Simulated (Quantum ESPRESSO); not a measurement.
**Collinear magnetic orders of Dy3AlC with Quantum ESPRESSO**

Does Dy3AlC prefer parallel or opposed moments, or none?

Method: PBE with U = 6 eV on Dy f (atomic projectors); plane waves with SSSP 1.3 efficiency PBE potentials, no spin-orbit coupling, in Quantum ESPRESSO 7.5.

## Step 1: The starting structure

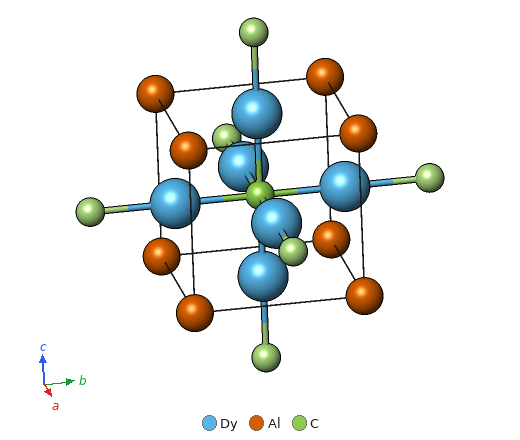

The starting structure, seen slightly off an axis (dysprosium blue, aluminium orange, carbon green). Some periodic images of atoms are drawn too.

The cell comes from Materials Project 2023-11-01, a database of computed structures, and need not be the stable phase.

## Step 2: Run 1, typed as ferro +++

The signs are those of the starting moments on the seeded atoms, the atoms that are given a moment.

Contents of pw.in:

```
&CONTROL
  calculation = 'scf'
  prefix = 'pwscf'
  outdir = './tmp'
  pseudo_dir = './pseudo'
  disk_io = 'nowf'
/
&SYSTEM
  ibrav = 0
  nat = 5
  ntyp = 3
  ecutwfc = 50
  ecutrho = 400
  nbnd = 51
  occupations = 'smearing'
  smearing = 'fd'
  degauss = 0.00367493
  nspin = 2
  starting_magnetization(1) = 0.25
  starting_magnetization(2) = 0
  starting_magnetization(3) = 0
/
&ELECTRONS
  conv_thr = 1d-08
  electron_maxstep = 150
  mixing_beta = 0.3
/
ATOMIC_SPECIES
Dy    162.5000 Dy.paw.z_20.atompaw.wentzcovitch.v1.2.upf
Al     26.9815 Al.pbe-n-kjpaw_psl.1.0.0.UPF
C      12.0110 C.pbe-n-kjpaw_psl.1.0.0.UPF
CELL_PARAMETERS angstrom
   4.8703325000    0.0000000000    0.0000000000
   0.0000000000    4.8703325000    0.0000000000
   0.0000000000    0.0000000000    4.8703325000
ATOMIC_POSITIONS crystal
Dy      0.0000000000    0.5000000000    0.5000000000
Dy      0.5000000000    0.0000000000    0.5000000000
Dy      0.5000000000    0.5000000000    0.0000000000
Al      0.0000000000    0.0000000000    0.0000000000
C       0.5000000000    0.5000000000    0.5000000000
K_POINTS automatic
6 6 6 0 0 0
HUBBARD {atomic}
U Dy-4f 6.0000
```

Launch:

```sh
$ OMP_NUM_THREADS=1 mpirun -n 4 pw.x -nk 4 -in pw.in > pw.out
```

The log of the run:

```text
Program PWSCF v.7.5 starts

     file Dy.paw.z_20.atompaw.wentzcovitch.v1.2.upf: wavefunction(s)  6S 0P 5D 0D 4F 0F renormalized
     file Al.pbe-n-kjpaw_psl.1.0.0.UPF: wavefunction(s)  3S 3P renormalized
     file C.pbe-n-kjpaw_psl.1.0.0.UPF: wavefunction(s)  2S 2P renormalized
     Message from routine setup:
     using ibrav=0 with symmetry is DISCOURAGED, use correct ibrav instead

     K-points division:     npool     =       4
     Subspace diagonalization in iterative solution of the eigenvalue problem:

     G-vector sticks info
     --------------------
     sticks:   dense  smooth     PW     G-vecs:    dense   smooth      PW
     Sum        2709    1353    401               105591    37385    5887

     Using Slab Decomposition

     bravais-lattice index     =            0
     lattice parameter (alat)  =       9.2036  a.u.
     unit-cell volume          =     779.6011 (a.u.)^3
     number of atoms/cell      =            5
     number of atomic types    =            3
     number of electrons       =        67.00
     number of Kohn-Sham states=           51
     kinetic-energy cutoff     =      50.0000  Ry
     charge density cutoff     =     400.0000  Ry
     scf convergence threshold =      1.0E-08
     mixing beta               =       0.3000
     number of iterations used =            8  plain     mixing
     Exchange-correlation= SLA  PW   PBX  PBC
                           (   1   4   3   4   0   0   0)
     Hubbard projectors: atomic
     Hubbard parameters of DFT+U (Dudarev formulation) in eV:
     U(Dy-4f) =  6.0000

     Internal variables: lda_plus_u =T, lda_plus_u_kind = 0

     Internal variables: orbital_resolved =F, hub_pot_fix =F, apply_U = F

     celldm(1)=   9.203595  celldm(2)=   0.000000  celldm(3)=   0.000000
     celldm(4)=   0.000000  celldm(5)=   0.000000  celldm(6)=   0.000000

     crystal axes: (cart. coord. in units of alat)
               a(1) = (   1.000000   0.000000   0.000000 )
               a(2) = (   0.000000   1.000000   0.000000 )
               a(3) = (   0.000000   0.000000   1.000000 )

     reciprocal axes: (cart. coord. in units 2 pi/alat)
               b(1) = (  1.000000  0.000000  0.000000 )
               b(2) = (  0.000000  1.000000  0.000000 )
               b(3) = (  0.000000  0.000000  1.000000 )

     PseudoPot. # 1 for Dy read from file:
     Dy.paw.z_20.atompaw.wentzcovitch.v1.2.upf
     Pseudo is Projector augmented-wave + core cor, Zval = 20.0
     Generated using ATOMPAW code
     Shape of augmentation charge: BESSEL
     Using radial grid of 1112 points,  8 beta functions with:
                l(1) =   0
                l(2) =   0
                l(3) =   1
                l(4) =   1
                l(5) =   2
                l(6) =   2
                l(7) =   3
                l(8) =   3
     Q(r) pseudized with 0 coefficients

     PseudoPot. # 2 for Al read from file:
     Al.pbe-n-kjpaw_psl.1.0.0.UPF
     Pseudo is Projector augmented-wave + core cor, Zval =  3.0
     Generated using "atomic" code by A. Dal Corso  v.5.1
     Shape of augmentation charge: PSQ
     Using radial grid of 1135 points,  6 beta functions with:
                l(1) =   0
                l(2) =   0
                l(3) =   1
                l(4) =   1
                l(5) =   2
                l(6) =   2
     Q(r) pseudized with 0 coefficients

     PseudoPot. # 3 for C  read from file:
     C.pbe-n-kjpaw_psl.1.0.0.UPF
     Pseudo is Projector augmented-wave + core cor, Zval =  4.0
     Generated using "atomic" code by A. Dal Corso  v.5.1
     Shape of augmentation charge: PSQ
     Using radial grid of 1073 points,  4 beta functions with:
                l(1) =   0
                l(2) =   0
                l(3) =   1
                l(4) =   1
     Q(r) pseudized with 0 coefficients

     atomic species   valence    mass     pseudopotential
     Dy               20.00   162.50000     Dy( 1.00)
     Al                3.00    26.98150     Al( 1.00)
     C                 4.00    12.01100     C ( 1.00)

     Starting magnetic structure
     atomic species   magnetization
     Dy              0.250
     Al              0.000
     C               0.000

     48 Sym. Ops., with inversion, found

   Cartesian axes

     site n.     atom                  positions (alat units)
         1        Dy     tau(   1) = (   0.0000000   0.5000000   0.5000000  )
         2        Dy     tau(   2) = (   0.5000000   0.0000000   0.5000000  )
         3        Dy     tau(   3) = (   0.5000000   0.5000000   0.0000000  )
         4        Al     tau(   4) = (   0.0000000   0.0000000   0.0000000  )
         5        C      tau(   5) = (   0.5000000   0.5000000   0.5000000  )

     number of k points=    20  Fermi-Dirac smearing, width (Ry)=  0.0037
                       cart. coord. in units 2pi/alat
        k(    1) = (   0.0000000   0.0000000   0.0000000), wk =   0.0046296
        k(    2) = (   0.0000000   0.0000000   0.1666667), wk =   0.0277778
        k(    3) = (   0.0000000   0.0000000   0.3333333), wk =   0.0277778
        k(    4) = (   0.0000000   0.0000000  -0.5000000), wk =   0.0138889
        k(    5) = (   0.0000000   0.1666667   0.1666667), wk =   0.0555556
        [... 15 further k-points ...]

     Dense  grid:   105591 G-vectors     FFT dimensions: (  60,  60,  60)

     Smooth grid:    37385 G-vectors     FFT dimensions: (  45,  45,  45)

     Check: negative core charge=   -0.000001
     Generating pointlists ...
     new r_m :   0.2063 (alat units)  1.8982 (a.u.) for type    1
     new r_m :   0.2917 (alat units)  2.6845 (a.u.) for type    2
     new r_m :   0.2063 (alat units)  1.8982 (a.u.) for type    3

     Initial potential from superposition of free atoms

     starting charge      66.9862, renormalised to      67.0000

     STARTING HUBBARD OCCUPATIONS:

     =================== HUBBARD OCCUPATIONS ===================
     ------------------------ ATOM    1 ------------------------
     Tr[ns(  1)] (up, down, total) =   7.00000  2.00000  9.00000
     Atomic magnetic moment for atom   1 =   5.00000
     [... lines left out ...]
     ------------------------ ATOM    2 ------------------------
     Tr[ns(  2)] (up, down, total) =   7.00000  2.00000  9.00000
     Atomic magnetic moment for atom   2 =   5.00000
     [... lines left out ...]
     ------------------------ ATOM    3 ------------------------
     Tr[ns(  3)] (up, down, total) =   7.00000  2.00000  9.00000
     Atomic magnetic moment for atom   3 =   5.00000
     [... lines left out ...]
     Number of occupied Hubbard levels =   27.0000

     Atomic wfc used for Hubbard projectors are NOT orthogonalized

     Starting wfcs are  104 randomized atomic wfcs
     Checking if some PAW data can be deallocated...

     Self-consistent Calculation

     iteration #  1     ecut=    50.00 Ry     beta= 0.30
     Davidson diagonalization with overlap
     ethr =  1.00E-02,  avg # of iterations =  2.2

     =================== HUBBARD OCCUPATIONS ===================
     ------------------------ ATOM    1 ------------------------
     Tr[ns(  1)] (up, down, total) =   7.01011  2.40951  9.41963
     Atomic magnetic moment for atom   1 =   4.60060
     [... lines left out ...]
     ------------------------ ATOM    2 ------------------------
     Tr[ns(  2)] (up, down, total) =   7.01011  2.40951  9.41963
     Atomic magnetic moment for atom   2 =   4.60060
     [... lines left out ...]
     ------------------------ ATOM    3 ------------------------
     Tr[ns(  3)] (up, down, total) =   7.01011  2.40951  9.41963
     Atomic magnetic moment for atom   3 =   4.60060
     [... lines left out ...]
     Number of occupied Hubbard levels =   28.2589

     total energy              =   -2388.30725160 Ry
     estimated scf accuracy    <       1.88195626 Ry

     total magnetization       =    15.52 Bohr mag/cell
     absolute magnetization    =    15.63 Bohr mag/cell

     iteration #  2     ecut=    50.00 Ry     beta= 0.30
     Davidson diagonalization with overlap
     ethr =  2.81E-03,  avg # of iterations =  2.1

     total energy              =   -2388.93711211 Ry
     estimated scf accuracy    <       0.76897884 Ry

     total magnetization       =    15.90 Bohr mag/cell
     absolute magnetization    =    16.05 Bohr mag/cell

     iteration #  3     ecut=    50.00 Ry     beta= 0.30
     Davidson diagonalization with overlap
     ethr =  1.15E-03,  avg # of iterations =  1.2

     total energy              =   -2388.97605542 Ry
     estimated scf accuracy    <       0.54229009 Ry

     total magnetization       =    15.06 Bohr mag/cell
     absolute magnetization    =    15.06 Bohr mag/cell

     [... further iterations left out ...]

     iteration # 24     ecut=    50.00 Ry     beta= 0.30
     Davidson diagonalization with overlap
     ethr =  1.36E-09,  avg # of iterations =  3.4

     total energy              =   -2389.17094862 Ry
     estimated scf accuracy    <       0.00000015 Ry

     total magnetization       =    15.20 Bohr mag/cell
     absolute magnetization    =    15.25 Bohr mag/cell

     iteration # 25     ecut=    50.00 Ry     beta= 0.30
     Davidson diagonalization with overlap
     ethr =  2.19E-10,  avg # of iterations =  4.5

     total energy              =   -2389.17094870 Ry
     estimated scf accuracy    <       0.00000013 Ry

     total magnetization       =    15.20 Bohr mag/cell
     absolute magnetization    =    15.25 Bohr mag/cell

     iteration # 26     ecut=    50.00 Ry     beta= 0.30
     Davidson diagonalization with overlap
     ethr =  1.92E-10,  avg # of iterations =  1.1

     total energy              =   -2389.17094871 Ry
     estimated scf accuracy    <       0.00000005 Ry

     total magnetization       =    15.20 Bohr mag/cell
     absolute magnetization    =    15.25 Bohr mag/cell

     iteration # 27     ecut=    50.00 Ry     beta= 0.30
     Davidson diagonalization with overlap
     ethr =  6.74E-11,  avg # of iterations =  2.1

     Magnetic moment per site  (integrated on atomic sphere of radius R)
     atom   1 (R=0.206)  charge= 16.4612  magn=  4.8988
     atom   2 (R=0.206)  charge= 16.4612  magn=  4.8988
     atom   3 (R=0.206)  charge= 16.4612  magn=  4.8988
     atom   4 (R=0.292)  charge=  2.4970  magn= -0.0212
     atom   5 (R=0.206)  charge=  3.9536  magn=  0.1227

     End of self-consistent calculation

     =================== HUBBARD OCCUPATIONS ===================
     ------------------------ ATOM    1 ------------------------
     Tr[ns(  1)] (up, down, total) =   7.00864  2.14516  9.15380
     Atomic magnetic moment for atom   1 =   4.86348
     [... lines left out ...]
     ------------------------ ATOM    2 ------------------------
     Tr[ns(  2)] (up, down, total) =   7.00864  2.14516  9.15380
     Atomic magnetic moment for atom   2 =   4.86348
     [... lines left out ...]
     ------------------------ ATOM    3 ------------------------
     Tr[ns(  3)] (up, down, total) =   7.00864  2.14516  9.15380
     Atomic magnetic moment for atom   3 =   4.86348
     [... lines left out ...]
     Number of occupied Hubbard levels =   27.4614

     [... lines left out ...]
     the Fermi energy is    11.6962 ev

!    total energy              =   -2389.17094872 Ry
     total all-electron energy =     -2893.077828 Ry
     estimated scf accuracy    <          4.5E-09 Ry
     smearing contrib. (-TS)   =      -0.00791581 Ry
     internal energy E=F+TS    =   -2389.16303291 Ry

     The total energy is F=E-TS. E is the sum of the following terms:
     one-electron contribution =    -573.56711171 Ry
     hartree contribution      =     314.59462310 Ry
     xc contribution           =     -91.15506837 Ry
     ewald contribution        =    -559.42738188 Ry
     Hubbard energy            =       0.33319062 Ry
     one-center paw contrib.   =   -1479.94128468 Ry

     total magnetization       =    15.20 Bohr mag/cell
     absolute magnetization    =    15.25 Bohr mag/cell

     convergence has been achieved in  27 iterations

=------------------------------------------------------------------------------=
   JOB DONE.
=------------------------------------------------------------------------------=
```

Run time: 2.3 min. Hardware: 4 MPI ranks of Intel Xeon 6975P-C (Granite Rapids), shared host; peak memory 1.7 GiB; 9.2 min of CPU time.

Spin moment in the atom's sphere by atom:

```csv
atom,spin moment in the atom's sphere (μB)
Dy1,4.90
Dy2,4.90
Dy3,4.90
Al4,-0.02
C5,0.12
```

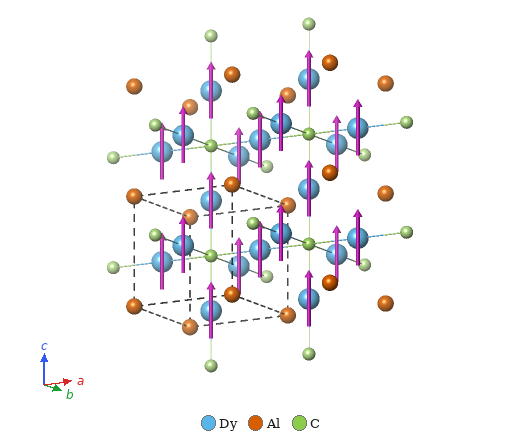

Spin moment in the atom's sphere as arrows, the longest 4.90 μB. Up and down stand for the sign. Arrows give size and sign along the axis of quantisation, drawn up and down the page. 2×1×2 cells are drawn. Some periodic images of atoms are drawn too.

Numbers from this step:

```yaml
smearing_term_ts: 0.1077 eV
magnetization: 15.2 μB
absolute_magnetization: 15.25 μB
final_state: ferromagnetic
```

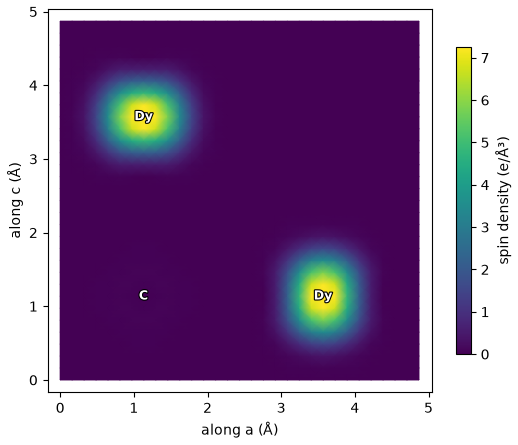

Spin density in the ac plane at fractional y = 0.500, with atoms of Dy and C within 0.2 Å of it. The map starts off the cell's origin, so that atoms lie inside it.

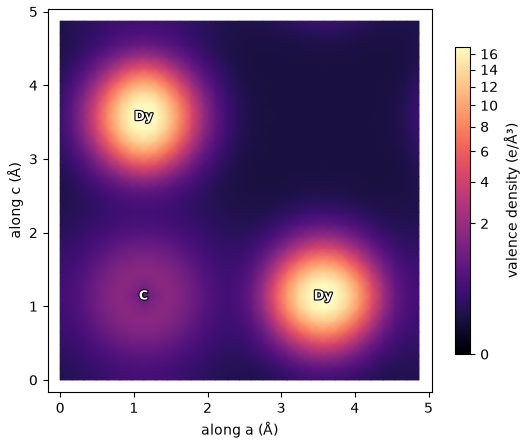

Valence density in the ac plane at fractional y = 0.500, with atoms of Dy and C within 0.2 Å of it. It is the smooth field of the valence electrons, not physical close to the nuclei. The map starts off the cell's origin, so that atoms lie inside it. The colour scale is stretched toward low values.

(Part 1 of 2 ends here.)

[Logs and program files are shortened in this print: banners, set-up blocks, solver, clock and traceback lines can be left out without a mark of their own.]

[Logs are printed without paths, hosts, clocks, repeated set-up lines and the standing remarks that a program may print on its own settings, such as how far it seeks lower states.]

[Hosts, paths, dates, database ids (printed as entryN), source tags and the programs' standing remarks are cut or masked in the printed files.]

[Where a cell is said to come from a database of computed structures, the database is the Materials Project.]
